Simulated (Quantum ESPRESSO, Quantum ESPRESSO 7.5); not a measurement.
# Work function and surface energy of Au(110) against thickness

How thick must a slab of Au(110) be?

Program: Quantum ESPRESSO 7.5. Level of theory: plane-wave DFT, PBE, GBRV ultrasoft pseudopotentials. Results are calculated unless marked as measured.

Experimental background.

For Au (clean (110) face, which reconstructs), “Anisotropic work function of elemental crystals” (2019, arxiv:1902.07811) quotes earlier work: work function (clean (110) face, which reconstructs) 5.16 eV.

## 1. The structure

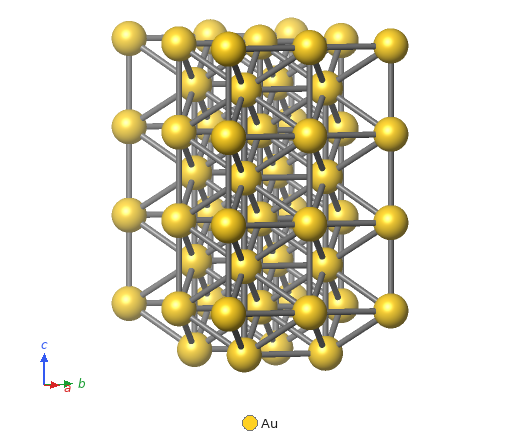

The cell as given, from the side, with the c axis up (gold yellow). 2×2×1 cells are drawn. Some periodic images of atoms are drawn too.

The cell holds 8 atoms: 8 Au. Cell: a = 4.080 Å, b = 2.885 Å, c = 25.097 Å, α = 90.0°, β = 90.0°, γ = 90.0°. It derives from Au. Vacuum lies along c.

As a file:

```
Au
1.0
     4.08000    0.00000    0.00000
     0.00000    2.88500    0.00000
     0.00000    0.00000   25.09748
Au
8
Direct
  0.50000 0.50000 0.29883
  0.00000 0.00000 0.35631
  0.50000 0.50000 0.41379
  0.00000 0.00000 0.47126
  0.50000 0.50000 0.52874
  0.00000 0.00000 0.58621
  0.50000 0.50000 0.64369
  0.00000 0.00000 0.70117
```

## 2. The script

ASE writes the inputs, starts pw.x and reads the results. Under ESM bc1 the zero of energy of a symmetric slab is the vacuum, so the work function is minus the Fermi level.

Contents of run.py:

```python
import json
import numpy as np
from ase.build import fcc110
from ase.calculators.espresso import Espresso, EspressoProfile

profile = EspressoProfile(command='mpirun -n 4 pw.x -nk 4', pseudo_dir='../pseudo')
pseudopotentials = {'Au': 'au_pbe_v1.uspp.F.UPF'}
system = {'ecutwfc': 40, 'ecutrho': 200, 'occupations': 'smearing', 'smearing': 'mv', 'degauss': 0.02}


def calculator(name, kpts, **extra):
    data = dict(control=dict(tprnfor=True, verbosity='high', disk_io='none'),
                system=system | extra,
                electrons=dict(conv_thr=1e-07, mixing_beta=0.4, mixing_mode='local-TF',
                               electron_maxstep=100))
    return Espresso(profile=profile, directory=name, pseudopotentials=pseudopotentials, kpts=kpts, input_data=data)


def centre(atoms):
    z = atoms.positions[:, 2]
    atoms.positions[:, 2] -= (z.max() + z.min()) / 2  # ESM wants the slab about z = 0
    return atoms


rows = []
for n in [3, 4, 5, 6, 7, 8]:
    slab = centre(fcc110('Au', size=(1, 1, n), a=4.08, vacuum=7.5, periodic=True))
    slab.set_initial_magnetic_moments([0.0] * n)
    slab.calc = calculator(f'n{n}', (8, 10, 1), assume_isolated='esm', esm_bc='bc1')
    energy = slab.get_potential_energy()
    work = -slab.calc.get_fermi_level()
    force = slab.get_forces()[-1, 2]
    rows.append([n, energy, work, force])
    print(f'{n} layers: E = {energy:.5f} eV, work function {work:.3f} eV, force on the top atom {force:+.3f} eV/A')

n, energy = np.array(rows)[:, :2].T
slope, offset = np.polyfit(n[1:], energy[1:], 1)
area = np.linalg.norm(np.cross(*slab.cell[:2]))
gamma = offset / (2 * area) * 16.0218
print(f'bulk energy from the slope {slope:.5f} eV an atom; unrelaxed surface energy {gamma:.3f} J/m^2')
json.dump(dict(rows=rows, slope=slope, gamma=gamma), open('result.json', 'w'))
```

On the command line:

```
$ OMP_NUM_THREADS=1 python run.py
```

The log of the run:

```text
3 layers: E = -4692.13440 eV, work function 5.178 eV, force on the top atom +0.081 eV/A
4 layers: E = -6256.53933 eV, work function 4.994 eV, force on the top atom +0.018 eV/A
5 layers: E = -7821.04633 eV, work function 5.007 eV, force on the top atom +0.069 eV/A
6 layers: E = -9385.47798 eV, work function 5.004 eV, force on the top atom +0.036 eV/A
7 layers: E = -10949.98356 eV, work function 4.973 eV, force on the top atom +0.016 eV/A
8 layers: E = -12514.42069 eV, work function 5.008 eV, force on the top atom +0.029 eV/A
bulk energy from the slope -1564.47000 eV an atom; unrelaxed surface energy 0.903 J/m^2
```

Run time: 13 min. Hardware: 4 MPI ranks of Arm Neoverse V2, shared host; peak memory 1.3 GiB; 53 min of CPU time.

The input that ASE wrote for the first run, and its log:

```
&CONTROL
   verbosity        = 'high'
   tprnfor          = .true.
   disk_io          = 'none'
   pseudo_dir       = '../pseudo'
/
&SYSTEM
   ecutwfc          = 40
   ecutrho          = 200
   occupations      = 'smearing'
   degauss          = 0.02
   smearing         = 'mv'
   assume_isolated  = 'esm'
   esm_bc           = 'bc1'
   ntyp             = 1
   nat              = 3
   ibrav            = 0
/
&ELECTRONS
   electron_maxstep = 100
   conv_thr         = 1e-07
   mixing_mode      = 'local-TF'
   mixing_beta      = 0.4
/
&IONS
/
&CELL
/
&FCP
/
&RISM
/
ATOMIC_SPECIES
Au 196.966569 au_pbe_v1.uspp.F.UPF

K_POINTS automatic
8 10 1  0 0 0

CELL_PARAMETERS angstrom
4.08000000000000 0.00000000000000 0.00000000000000
0.00000000000000 2.88499566724111 0.00000000000000
0.00000000000000 0.00000000000000 17.88499566724111

ATOMIC_POSITIONS angstrom
Au 0.0000000000 0.0000000000 -1.4424978336  
Au 2.0400000000 1.4424978336 0.0000000000  
Au 0.0000000000 0.0000000000 1.4424978336
```

```text
Program PWSCF v.7.5 starts
[citation notice left out]

     Parallel version (MPI & OpenMP), running on       4 processor cores
     Number of MPI processes:                 4
     Threads/MPI process:                     1

     MPI processes distributed on     1 nodes
[... 1 line left out ...]

Warning: card &CELL ignored
Warning: card &FCP ignored
Warning: card &RISM ignored

     Current dimensions of program PWSCF are:
     Max number of different atomic species (ntypx) = 10
     Max number of k-points (npk) =  40000
     Max angular momentum in pseudopotentials (lmaxx) =  4
     Message from routine setup:
     using ibrav=0 with symmetry is DISCOURAGED, use correct ibrav instead

     K-points division:     npool     =       4
     Subspace diagonalization in iterative solution of the eigenvalue problem:
     a serial algorithm will be used

     G-vector sticks info
     --------------------
     sticks:   dense  smooth     PW     G-vecs:    dense   smooth      PW
     Sum         675     523    165                67847    48367    8339

     Using Slab Decomposition

     bravais-lattice index     =            0
     lattice parameter (alat)  =       7.7101  a.u.
     unit-cell volume          =    1420.6620 (a.u.)^3
     number of atoms/cell      =            3
     number of atomic types    =            1
     number of electrons       =        33.00
     number of Kohn-Sham states=           21
     kinetic-energy cutoff     =      40.0000  Ry
     charge density cutoff     =     200.0000  Ry
     scf convergence threshold =      1.0E-07
     mixing beta               =       0.4000
     number of iterations used =            8  local-TF  mixing
     Exchange-correlation= SLA  PW   PBE  PBE
                           (   1   4   3   4   0   0   0)

     Effective Screening Medium Method
     =================================
     Boundary Conditions: Vacuum-Slab-Vacuum
     total charge in unit cell        =   0.0000
     grid points for fit at edges     =        4

[... 10 lines left out ...]
     PseudoPot. # 1 for Au read from file:
     ../pseudo/au_pbe_v1.uspp.F.UPF
     Pseudo is Ultrasoft + core correction, Zval = 11.0
     Generated by new atomic code, or converted to UPF format
     Using radial grid of  985 points,  7 beta functions with:
                l(1) =   0
                l(2) =   0
                l(3) =   1
                l(4) =   1
                l(5) =   2
                l(6) =   2
                l(7) =   3
     Q(r) pseudized with  6 coefficients,  rinner =    1.900   1.900   1.900
                                                       1.900   1.900   1.900
                                                       1.900

     atomic species   valence    mass     pseudopotential
     Au               11.00   196.96657     Au( 1.00)

      8 Sym. Ops., with inversion, found

[... 548 lines left out ...]
    -8.8076  -8.0528  -7.7416  -7.6699  -7.4487  -7.2488  -6.9571  -6.6979
    -6.5898  -3.8988  -1.3624  -0.9298  -0.8801

     occupation numbers
     1.0000   1.0000   1.0000   1.0000   1.0000   1.0000   1.0000   1.0000
     1.0000   1.0000   1.0000   1.0000   1.0000   1.0000   1.0000   1.0000
     1.0000   0.0000   0.0000   0.0000   0.0000

[... 232 lines left out ...]

     the Fermi energy is    -5.1782 ev

!    total energy              =    -344.86554787 Ry
     estimated scf accuracy    <       0.00000007 Ry
     smearing contrib. (-TS)   =       0.00093268 Ry
     internal energy E=F+TS    =    -344.86648054 Ry

     The total energy is F=E-TS. E is the sum of the following terms:
     one-electron contribution =     903.47392283 Ry
     hartree contribution      =    -434.69442543 Ry
     xc contribution           =    -186.54102759 Ry
     ewald contribution        =    -627.10495035 Ry

     convergence has been achieved in  23 iterations

     negative rho (up, down):  9.459E-05 0.000E+00

     Forces acting on atoms (cartesian axes, Ry/au):

     atom    1 type  1   force =     0.00000000    0.00000000   -0.00315268
     atom    2 type  1   force =     0.00000000    0.00000000    0.00000000
     atom    3 type  1   force =     0.00000000    0.00000000    0.00315268
     The non-local contrib.  to forces
     atom    1 type  1   force =     0.00000000    0.00000000    0.00974572
     atom    2 type  1   force =     0.00000000    0.00000000    0.00000000
     atom    3 type  1   force =     0.00000000    0.00000000   -0.00974572
     The ionic contribution  to forces
     atom    1 type  1   force =     0.00000000   -0.00000000  -65.75128694
     atom    2 type  1   force =    -0.00000000    0.00000000    0.00000000
     atom    3 type  1   force =     0.00000000   -0.00000000   65.75128694
     The local contribution  to forces
     atom    1 type  1   force =    -0.00000000    0.00000000   65.70959288
     atom    2 type  1   force =    -0.00000000    0.00000000    0.00000137
     atom    3 type  1   force =    -0.00000000    0.00000000  -65.70959015
     The core correction contribution to forces
     atom    1 type  1   force =     0.00000000   -0.00000000    0.03012487
     atom    2 type  1   force =    -0.00000000    0.00000000   -0.00000000
     atom    3 type  1   force =     0.00000000   -0.00000000   -0.03012487
     The Hubbard contrib.    to forces
     atom    1 type  1   force =     0.00000000    0.00000000    0.00000000
     atom    2 type  1   force =     0.00000000    0.00000000    0.00000000
     atom    3 type  1   force =     0.00000000    0.00000000    0.00000000
     The SCF correction term to forces
     atom    1 type  1   force =    -0.00000000    0.00000000   -0.00132783
     atom    2 type  1   force =     0.00000000    0.00000000    0.00000000
     atom    3 type  1   force =     0.00000000   -0.00000000    0.00132784

     Total force =     0.004459     Total SCF correction =     0.001878
     SCF correction compared to forces is large: reduce conv_thr to get better values
     Message from routine punch:
     Nothing written, as per user request (disk_io='none')

[... 1 line left out ...]

[... 1 line left out ...]

[... 1 line left out ...]

[... 3 lines left out ...]

[... 1 line left out ...]

[... 2 lines left out ...]

[... 1 line left out ...]

[... 1 line left out ...]

=------------------------------------------------------------------------------=
   JOB DONE.
=------------------------------------------------------------------------------=
```

This step gave:

```
surface energy                     : 0.9027 J/m²
work function of the thickest slab : 5.008 eV
```

Work function against layers:

| layers | work function (eV) |
| --- | --- |
| 3.00 | 5.18 |
| 4.00 | 4.99 |
| 5.00 | 5.01 |
| 6.00 | 5.00 |
| 7.00 | 4.97 |
| 8.00 | 5.01 |

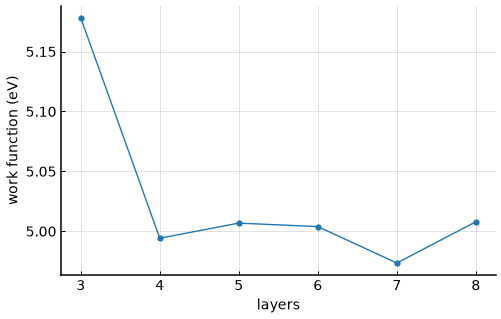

Work function, plotted against layers.

The force on the top atom along the normal by layers:

| layers | force on the top atom along the normal (eV/Å) |
| --- | --- |
| 3.00 | 0.0811 |
| 4.00 | 0.0177 |
| 5.00 | 0.0694 |
| 6.00 | 0.0359 |
| 7.00 | 0.0159 |
| 8.00 | 0.0290 |

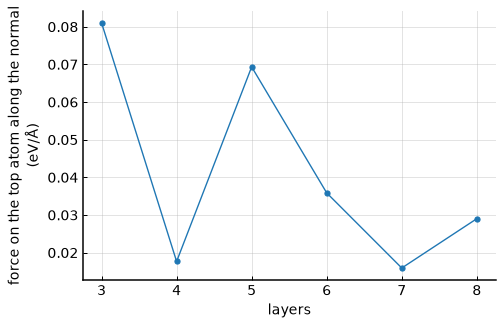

Force on the top atom along the normal, plotted against layers.

Table of energy less the bulk line's slope by layers:

| layers | energy less the bulk line's slope (meV) |
| --- | --- |
| 3.00 | 1276 |
| 4.00 | 1341 |
| 5.00 | 1304 |
| 6.00 | 1342 |
| 7.00 | 1306 |
| 8.00 | 1339 |

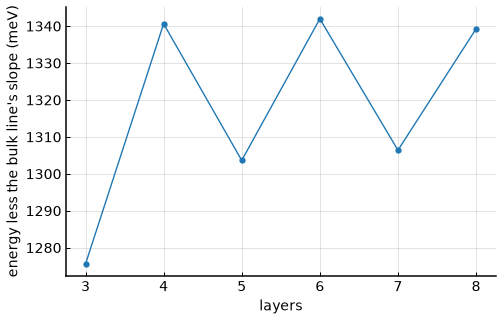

Energy less the bulk line's slope, plotted against layers.

## 3. The script: LDA, GBRV ultrasoft

Level of this step: plane-wave DFT, LDA, GBRV ultrasoft pseudopotentials (Quantum ESPRESSO 7.5).

run.py is the input of step 2 with these lines changed:

```diff
@@ -6,3 +6,3 @@
 profile = EspressoProfile(command='mpirun -n 4 pw.x -nk 4', pseudo_dir='../pseudo')
-pseudopotentials = {'Au': 'au_pbe_v1.uspp.F.UPF'}
+pseudopotentials = {'Au': 'au_lda_v1.uspp.F.UPF'}
 system = {'ecutwfc': 40, 'ecutrho': 200, 'occupations': 'smearing', 'smearing': 'mv', 'degauss': 0.02}
```

On the command line:

```
$ OMP_NUM_THREADS=1 python run.py
```

The log of the run:

```text
3 layers: E = -4688.30908 eV, work function 5.581 eV, force on the top atom -0.735 eV/A
4 layers: E = -6251.76904 eV, work function 5.391 eV, force on the top atom -0.783 eV/A
5 layers: E = -7815.32687 eV, work function 5.409 eV, force on the top atom -0.732 eV/A
6 layers: E = -9378.81097 eV, work function 5.401 eV, force on the top atom -0.769 eV/A
7 layers: E = -10942.36708 eV, work function 5.376 eV, force on the top atom -0.786 eV/A
8 layers: E = -12505.85538 eV, work function 5.403 eV, force on the top atom -0.792 eV/A
bulk energy from the slope -1563.52129 eV an atom; unrelaxed surface energy 1.567 J/m^2
```

It took 14 min on 4 MPI ranks; peak memory 1.3 GiB; 54 min of CPU time.

Numbers from this step:

```
surface energy                     : 1.567 J/m²
work function of the thickest slab : 5.403 eV
```

The work function by layers:

| layers | work function (eV) |
| --- | --- |
| 3.00 | 5.58 |
| 4.00 | 5.39 |
| 5.00 | 5.41 |
| 6.00 | 5.40 |
| 7.00 | 5.38 |
| 8.00 | 5.40 |

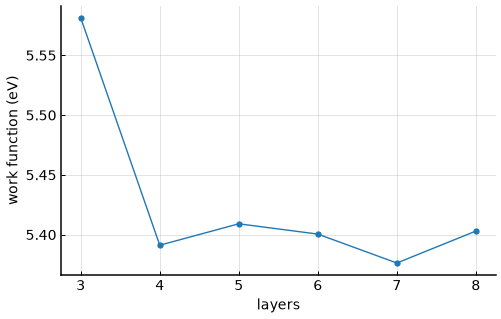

Work function against layers.

Force on the top atom along the normal against layers:

| layers | force on the top atom along the normal (eV/Å) |
| --- | --- |
| 3.00 | -0.735 |
| 4.00 | -0.783 |
| 5.00 | -0.732 |
| 6.00 | -0.769 |
| 7.00 | -0.786 |
| 8.00 | -0.792 |

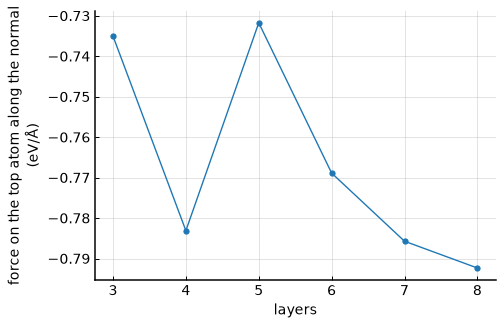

Force on the top atom along the normal against layers.

Table of energy less the bulk line's slope by layers:

| layers | energy less the bulk line's slope (meV) |
| --- | --- |
| 3.00 | 2255 |
| 4.00 | 2316 |
| 5.00 | 2280 |
| 6.00 | 2317 |
| 7.00 | 2282 |
| 8.00 | 2315 |

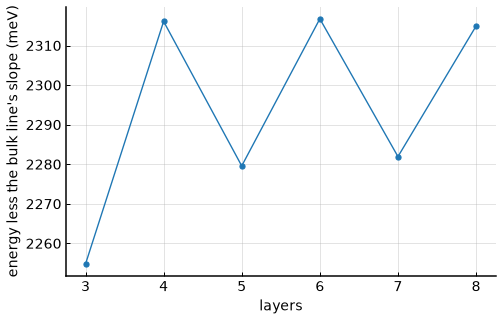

Energy less the bulk line's slope, plotted against layers.

## 4. Worked from the printed numbers

γ = (E_N − N e_bulk)/(2A). The excess of the thickest slab is 1.339 eV and A = 11.771 Å²: 1.339/(2 × 11.771) × 16.02 = 0.91 J/m² (1 eV/Å² = 16.02 J/m²); the fit's intercept gives 0.90.

## 5. Outcome

| Item | Value |
| --- | --- |
| work function of the thickest slab, PBE, GBRV ultrasoft | 5.01 eV |
| unrelaxed surface energy, PBE, GBRV ultrasoft | 0.90 J/m² |
| work function of the thickest slab, LDA, GBRV ultrasoft | 5.40 eV |
| unrelaxed surface energy, LDA, GBRV ultrasoft | 1.57 J/m² |

The thickest slab gives a work function of 5.01 eV and the series an unrelaxed surface energy of 0.90 J/m² (PBE, GBRV ultrasoft). The work function swings by 0.20 eV over 3 to 8 layers and by 0.03 eV over the last step; confined states crossing the Fermi level and the finite mesh both contribute. From 4 layers on it stays within 0.1 eV. The top atom feels almost no force. Experiment, extrapolated from the liquid and averaged over faces, gives a surface energy of 1.50 J/m² (arxiv:0801.1077, 2008); the value here lies under it, as is usual for gradient-corrected functionals. The slabs are cut from the bulk at the tabulated lattice constant and not relaxed; the surface energy comes from a straight line through the energies of all but the thinnest slab. Spin-orbit coupling is left out; depending on the atoms that carry the levels of interest, it can split and shift them by tenths of an eV to an eV or more.

Comparison with the measured values:

| quantity | measured | PBE, GBRV | LDA, GBRV |
| --- | --- | --- | --- |
| work function (clean (110) face, which reconstructs) (eV) | 5.16 | 5.01 (-0.15 eV) | 5.40 (+0.24 eV) |

Measured values from arxiv:1902.07811 (2019).

Verdict: The grades are ours: good and fair within 3 and 7 % for the work function. Other measurements of the same face can differ from the value quoted by 0.1 to 0.2 eV.

[Logs are printed without paths, hosts, clocks, repeated set-up lines and the standing remarks that a program may print on its own settings, such as how far it seeks lower states.]

[Hosts, paths, dates, database ids (printed as entryN), source tags and the programs' standing remarks are cut or masked in the printed files.]

[Maps of the electrostatic potential energy from the unnamed code leave out the sawtooth potential of an applied field or a dipole correction, so their vacuum need not be flat; planar profiles and work functions include it.]
